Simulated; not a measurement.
# BeS (F-43m) at temperature and pressure, part 3 of 3

Aim: how pressure changes the thermal expansion of BeS.

DFT RPBE, scalar-relativistic, plane waves, PAW.

So far, principal linear expansion coefficients at 298 K (× 1e-6/K): step 6 (the quasi-harmonic study, pressure 5 GPa) 5.46.

The database entry behind the starting cell differs from later determinations by our own check (0.1 to 0.3 % short, probably kX units), so it need not match the best structure at ambient conditions.

**9. Phonons on strained cells, pressure 20 GPa**

The study relaxes the crystal at several strains, solves the phonons on some of them and minimises the free energy at each temperature (static energy, vibrations, the electrons in a metal, and PV under a set pressure); the q-mesh sets how far the force constants reach.

File input.yaml:

```yaml
crystal:
  lattice:
    - [0.0, 2.326092425, 2.326092425]
    - [2.326092425, 0.0, 2.326092425]
    - [2.326092425, 2.326092425, 0.0]
  atoms:
    - { symbol: Be, position: [0.0, 0.0, 0.0] }
    - { symbol: S, position: [0.25, 0.25, 0.25] }
kpoints:
  mp_grid: { grid: [8, 8, 8] }
hamiltonian:
  xc: rpbe
scf:
  occupations: { method: fixed }
output:
  eigenvalues: true
phonons:
  method: dfpt
  qmesh: [4, 4, 4]
  temperatures: { t_max: 800.0, t_step: 50 }
  thermal_expansion: { pressure: 20.0 }
```

On the command line:

```
dft run input.yaml --threads 4 --pin off --max-ram 8192MiB --backend cpu --events-out ev --progress --plain --runs-dir out
```

Numbers of over 12 decimals in the logs are rounded to 6 here.

The program printed:

```text
[...]
Crystal: 2 atoms, lattice volume = 25.172 Å³
Basis set: ecut = 487.2 eV, 609 PW (Γ), exchange–correlation on 48×48×48 points (8 copies of the dense FFT grid, shifted against one another)
Bands: 8, of which v1, the nominal top of the filled ones, is band 4 counted from 1 (3 counted from 0)
Symmetry: 24 space group operations
[...]
k-points: 29 of 512 (time reversal used)
[...]
SCF iter   1: F=—  HF=-1001.063869 eV  |F-HF|=—  |Δ(HF+E_count)|=         —  Δρ=2.89e-3  dr2=1.93e-3  ethr=1.77e-3  ⟨swp⟩=4.2  Hψ=1666  notcnv=0  defer=45
[...]
SCF iter   7: F=-1001.062287 eV  HF=-1001.062287 eV  |F-HF|=4.89e-12  |Δ(HF+E_count)|=  1.74e-10  Δρ=1.98e-7  dr2=9.80e-12  ethr=1.00e-12  ⟨swp⟩=7.7  Hψ=1379  notcnv=0
SCF 1 converged in 7 iterations: F = -1001.062287 eV  dr2 = 9.80e-12
[...]
relax step   1: F+E_penalty+E_count = -1001.06228693 eV  Δ(F+E_penalty+E_count) = +0.000e0 eV  max|allowed force component| = 1.596e-16 eV/Å  Δτ_max = 0.0000 Å  (7 SCF iters, accepted)
SCF converged after 7 iterations
Free energy (F): -1001.062287 eV
[...]
Internal energy: -1001.062287 eV  (E = F + TS)
E sigma→0 (E₀):  -1001.062287 eV
Fermi energy:    6.954799 eV
[...]
--- Stress (GPa, compression-positive) ---
       19.963527      -0.000000      -0.000000
       -0.000000      19.963527       0.000000
       -0.000000       0.000000      19.963527
  P = ⅓ Tr σ = 19.9635 GPa (199.635 kbar)
--- Band table (eV; the first three rows and the last of 29) ---
[...]
── thermal expansion: 3 new cells, 3 in all ──
thermal expansion: relaxation of cell 2
thermal expansion: relaxation of cell 3
── thermal expansion: 2 new cells, 5 in all ──
thermal expansion: relaxation of cell 4
thermal expansion: lower-state search of cell 4
thermal expansion: phonons of cell 4
thermal expansion: relaxation of cell 5
thermal expansion: phonons of cell 5
── thermal expansion: 5 new cells, 10 in all ──
thermal expansion: relaxation of cell 6
thermal expansion: relaxation of cell 7
thermal expansion: relaxation of cell 8
thermal expansion: relaxation of cell 9
thermal expansion: relaxation of cell 10
thermal expansion: phonons of cell 6
thermal expansion: phonons of cell 7
--- Relaxed structure (1 steps of the walk, 1 accepted, 0 SCFs on fresh bases) ---
  F+E_penalty+E_count = -1001.06228693 eV   max|allowed force component| = 1.596e-16 eV/Å
  atoms:
    - { symbol: Be, position: [0.0, 0.0, 0.0] }
    - { symbol: S, position: [0.25, 0.25, 0.25] }
--- Thermal expansion: 10 cells in 3 rounds, 20 GPa ---
  no lower state was reached at cell 4
  without vibrations: a 3.28934, b 3.28934, c 3.28934 Å, V 25.1658 Å³, B 157.51 GPa
  at 0 K: a 3.29760, b 3.29760, c 3.29760 Å, V 25.3559 Å³, B 155.32 GPa
  zero-point expansion: a +0.251, b +0.251, c +0.251, V +0.755 %
[...]
0.00    3.29760    3.29760    3.29760    25.3559 |    0.00    0.00    0.00    0.00 |    2.57 |     0.000     0.000 |   155.32   155.32
   100.00    3.29760    3.29760    3.29760    25.3558 |    0.05    0.05    0.05    0.15 |    3.88 |     9.917     9.917 |   155.26   155.26
   200.00    3.29779    3.29779    3.29779    25.3602 |    1.28    1.28    1.28    3.85 |    6.06 |    23.364    23.357 |   154.88   154.93
   298.15    3.29844    3.29844    3.29844    25.3753 |    2.70    2.70    2.70    8.09 |       - |    32.864    32.818 |   154.18   154.40
   350.00    3.29895    3.29895    3.29895    25.3871 |    3.25    3.25    3.25    9.76 |    8.96 |    36.310    36.232 |   153.74   154.08
   450.00    3.30016    3.30016    3.30016    25.4150 |    4.02    4.02    4.02   12.05 |   10.31 |    40.822    40.669 |   152.83   153.41
   550.00    3.30157    3.30157    3.30157    25.4477 |    4.50    4.50    4.50   13.51 |   11.32 |    43.582    43.349 |   151.88   152.70
   650.00    3.30312    3.30312    3.30312    25.4834 |    4.83    4.83    4.83   14.49 |   12.10 |    45.365    45.049 |   150.91   151.97
   750.00    3.30475    3.30475    3.30475    25.5213 |    5.07    5.07    5.07   15.20 |   12.73 |    46.579    46.180 |   149.93   151.22
   800.00    3.30560    3.30560    3.30560    25.5409 |    5.16    5.16    5.16   15.48 |   13.00 |    47.047    46.607 |   149.44   150.85
[...]
vibrations' free energy: its fit passes through its cells
  the electrons' free energy at temperature is not in it: every band gap is over 0.83 eV
  free energies summed between the sampled wave vectors
[...]
band gaps on the cells' k-points are 2.797 to 2.982 eV
```

Elapsed: 95 s, on 4 threads of Arm Neoverse V2, shared host; peak memory 0.65 GiB.

This step gave:

```
volume expansion coefficient at 298 K            : 8.086 1e-6/K
C_P at 298 K                                     : 16.43 J/mol-atom/K
entropy at 298 K                                 : 13.47 J/mol-atom/K
isothermal bulk modulus at 298 K                 : 154.2 GPa
Grüneisen parameter at 298 K                     : 0.5805
volume at 298 K                                  : 12.69 Å³/atom
principal linear expansion coefficients at 298 K : 2.695, 2.695, 2.695 1e-6/K
```

Strained cells of the study; zero-point energy where phonons were solved; the pressures are stresses at a fixed cutoff and can carry an offset from the finite basis. Expansion cells, by row:

| cell | \|a\| (Å) | \|b\| (Å) | \|c\| (Å) | V (Å³/atom) | E - E_lowest (meV/atom) | pressure, compression positive (GPa) | gap (eV) | zero-point energy (meV/atom) |
| --- | --- | --- | --- | --- | --- | --- | --- | --- |
| 1 | 3.29 | 3.29 | 3.29 | 12.59 | 43.92 | 19.96 | 2.89 | - |
| 2 | 3.316 | 3.316 | 3.316 | 12.89 | 9.473 | 16.34 | 2.96 | - |
| 3 | 3.263 | 3.263 | 3.263 | 12.29 | 84.53 | 23.87 | 2.817 | - |
| 4 | 3.289 | 3.289 | 3.289 | 12.58 | 44.07 | 19.97 | 2.89 | 87.36 |
| 5 | 3.306 | 3.306 | 3.306 | 12.77 | 21.79 | 17.67 | 2.934 | 85.97 |
| 6 | 3.297 | 3.297 | 3.297 | 12.67 | 33.37 | 18.89 | 2.911 | 86.71 |
| 7 | 3.313 | 3.313 | 3.313 | 12.85 | 13.54 | 16.79 | 2.952 | 85.42 |
| 8 | 3.257 | 3.257 | 3.257 | 12.21 | 95.94 | 24.92 | 2.797 | - |
| 9 | 3.273 | 3.273 | 3.273 | 12.4 | 68.77 | 22.39 | 2.844 | - |
| 10 | 3.324 | 3.324 | 3.324 | 12.99 | 0 | 15.27 | 2.982 | - |

Quasi-harmonic; a, b, c are the run's own cell vectors. Expansion, by row:

| T (K) | a (Å) | b (Å) | c (Å) | alpha (deg) | beta (deg) | gamma (deg) | cell volume (Å³/cell) | alpha_a (1e-6/K) | alpha_b (1e-6/K) | alpha_c (1e-6/K) | alpha_V (1e-6/K) | C_P (J/mol-atom/K) | C_V (J/mol-atom/K) | S (J/mol-atom/K) | B_T (GPa) | B_S (GPa) | Grueneisen | extrapolation | fit error (1e-6/K) |
| --- | --- | --- | --- | --- | --- | --- | --- | --- | --- | --- | --- | --- | --- | --- | --- | --- | --- | --- | --- |
| 0 | 3.298 | 3.298 | 3.298 | 60 | 60 | 60 | 25.36 | 0 | 0 | 0 | 0 | 0 | 0 | 0 | 155.3 | 155.3 | - | 0 | 0 |
| 50 | 3.298 | 3.298 | 3.298 | 60 | 60 | 60 | 25.36 | -0.02 | -0.02 | -0.02 | -0.06 | 1.113 | 1.113 | 0.338 | 155.3 | 155.3 | -0.068 | 0 | 0 |
| 100 | 3.298 | 3.298 | 3.298 | 60 | 60 | 60 | 25.36 | 0.05 | 0.05 | 0.05 | 0.15 | 4.958 | 4.958 | 2.266 | 155.3 | 155.3 | 0.035 | 0 | 0 |
| 150 | 3.298 | 3.298 | 3.298 | 60 | 60 | 60 | 25.36 | 0.53 | 0.53 | 0.53 | 1.6 | 8.512 | 8.512 | 4.962 | 155.1 | 155.1 | 0.222 | 0 | 0 |
| 200 | 3.298 | 3.298 | 3.298 | 60 | 60 | 60 | 25.36 | 1.28 | 1.28 | 1.28 | 3.85 | 11.68 | 11.68 | 7.855 | 154.9 | 154.9 | 0.39 | 0 | 0 |
| 250 | 3.298 | 3.298 | 3.298 | 60 | 60 | 60 | 25.37 | 2.05 | 2.05 | 2.05 | 6.16 | 14.37 | 14.35 | 10.76 | 154.6 | 154.7 | 0.507 | 0 | 0.01 |
| 298.1 | 3.298 | 3.298 | 3.298 | 60 | 60 | 60 | 25.38 | 2.7 | 2.7 | 2.7 | 8.09 | 16.43 | 16.41 | 13.47 | 154.2 | 154.4 | 0.58 | 0 | 0.01 |
| 300 | 3.298 | 3.298 | 3.298 | 60 | 60 | 60 | 25.38 | 2.72 | 2.72 | 2.72 | 8.15 | 16.5 | 16.48 | 13.58 | 154.2 | 154.4 | 0.583 | 0 | 0.01 |
| 350 | 3.299 | 3.299 | 3.299 | 60 | 60 | 60 | 25.39 | 3.25 | 3.25 | 3.25 | 9.76 | 18.16 | 18.12 | 16.25 | 153.7 | 154.1 | 0.633 | 0 | 0.01 |
| 400 | 3.3 | 3.3 | 3.3 | 60 | 60 | 60 | 25.4 | 3.68 | 3.68 | 3.68 | 11.04 | 19.43 | 19.37 | 18.76 | 153.3 | 153.8 | 0.668 | 0 | 0.01 |
| 450 | 3.3 | 3.3 | 3.3 | 60 | 60 | 60 | 25.41 | 4.02 | 4.02 | 4.02 | 12.05 | 20.41 | 20.33 | 21.11 | 152.8 | 153.4 | 0.693 | 0 | 0.01 |
| 500 | 3.301 | 3.301 | 3.301 | 60 | 60 | 60 | 25.43 | 4.29 | 4.29 | 4.29 | 12.86 | 21.18 | 21.08 | 23.3 | 152.4 | 153.1 | 0.711 | 0 | 0.01 |
| 550 | 3.302 | 3.302 | 3.302 | 60 | 60 | 60 | 25.45 | 4.5 | 4.5 | 4.5 | 13.51 | 21.79 | 21.67 | 25.35 | 151.9 | 152.7 | 0.725 | 0 | 0.01 |
| 600 | 3.302 | 3.302 | 3.302 | 60 | 60 | 60 | 25.47 | 4.68 | 4.68 | 4.68 | 14.04 | 22.28 | 22.14 | 27.27 | 151.4 | 152.3 | 0.736 | 0 | 0.01 |
| 650 | 3.303 | 3.303 | 3.303 | 60 | 60 | 60 | 25.48 | 4.83 | 4.83 | 4.83 | 14.49 | 22.68 | 22.52 | 29.07 | 150.9 | 152 | 0.745 | 0 | 0.01 |
| 700 | 3.304 | 3.304 | 3.304 | 60 | 60 | 60 | 25.5 | 4.96 | 4.96 | 4.96 | 14.87 | 23.01 | 22.83 | 30.76 | 150.4 | 151.6 | 0.752 | 0 | 0.01 |
| 750 | 3.305 | 3.305 | 3.305 | 60 | 60 | 60 | 25.52 | 5.07 | 5.07 | 5.07 | 15.2 | 23.29 | 23.09 | 32.36 | 149.9 | 151.2 | 0.758 | 0 | 0.02 |
| 800 | 3.306 | 3.306 | 3.306 | 60 | 60 | 60 | 25.54 | 5.16 | 5.16 | 5.16 | 15.48 | 23.52 | 23.3 | 33.87 | 149.4 | 150.8 | 0.763 | 0 | 0.02 |

Table of expansion coefficient by temperature; values in 1e-6/K:

| temperature (K) | volume | principal 1 |
| --- | --- | --- |
| 0 | 0 | 0 |
| 50 | -0.06 | -0.02 |
| 100 | 0.15 | 0.05 |
| 150 | 1.6 | 0.53 |
| 200 | 3.85 | 1.28 |
| 250 | 6.16 | 2.05 |
| 298 | 8.09 | 2.7 |
| 300 | 8.15 | 2.72 |
| 350 | 9.76 | 3.25 |
| 400 | 11.0 | 3.68 |
| 450 | 12.1 | 4.02 |
| 500 | 12.9 | 4.29 |
| 550 | 13.5 | 4.5 |
| 600 | 14.0 | 4.68 |
| 650 | 14.5 | 4.83 |
| 700 | 14.9 | 4.96 |
| 750 | 15.2 | 5.07 |
| 800 | 15.5 | 5.16 |

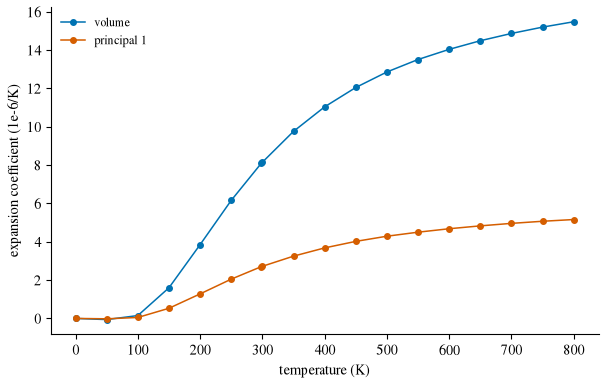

Expansion coefficient, plotted against temperature.

Changing the pressure (5 → 20 GPa) takes the volume expansion at 298 K from 16.4 to 8.09 × 10⁻⁶/K and B_T from 103 to 154 GPa.

**10. What came out**

```json
{
  "settings of these figures": "RPBE, 487.2 eV, k 8×8×8, q 4×4×4, 5 GPa",
  "volume expansion coefficient at 298 K": "16.39 1e-6/K",
  "C_P at 298 K": "17.98 J/mol-atom/K",
  "entropy at 298 K": "14.88 J/mol-atom/K",
  "isothermal bulk modulus at 298 K": "102.6 GPa",
  "Grüneisen parameter at 298 K": "0.8076",
  "volume at 298 K": "14.28 Å³/atom",
  "principal linear expansion coefficients at 298 K": "5.462, 5.462, 5.462 1e-6/K"
}
```

Near room temperature and at 5 GPa BeS expands by 16.4 × 10⁻⁶/K in volume by RPBE, with C_P = 18.0 J/(mol K) per mole of atoms and B_T = 103 GPa. C_P at room temperature is 72 % of the classical 3R an atom, so the stiffest modes are still partly frozen out. Going from 5 to 20 GPa changes the volume expansion at 298 K from 16.4 to 8.09 × 10⁻⁶/K; since α = γC_V/(B V), it follows the bulk modulus (103 → 154 GPa) and the Grüneisen parameter (0.81 → 0.58). The interpolation has no quadrupole term, so branches near the zone centre are less sure, since this crystal has sites that are not centres of inversion. The PAW files were made for PBE and are used here under another functional, for which the program regenerates the frozen cores.

[Logs are printed without paths, hosts, clocks, repeated set-up lines and the standing remarks that a program may print on its own settings, such as how far it seeks lower states.]

[Hosts, paths, dates, database ids (printed as entryN), source tags and the programs' standing remarks are cut or masked in the printed files.]

[A step with changed settings may run another functional than the one named; its input shows which.]
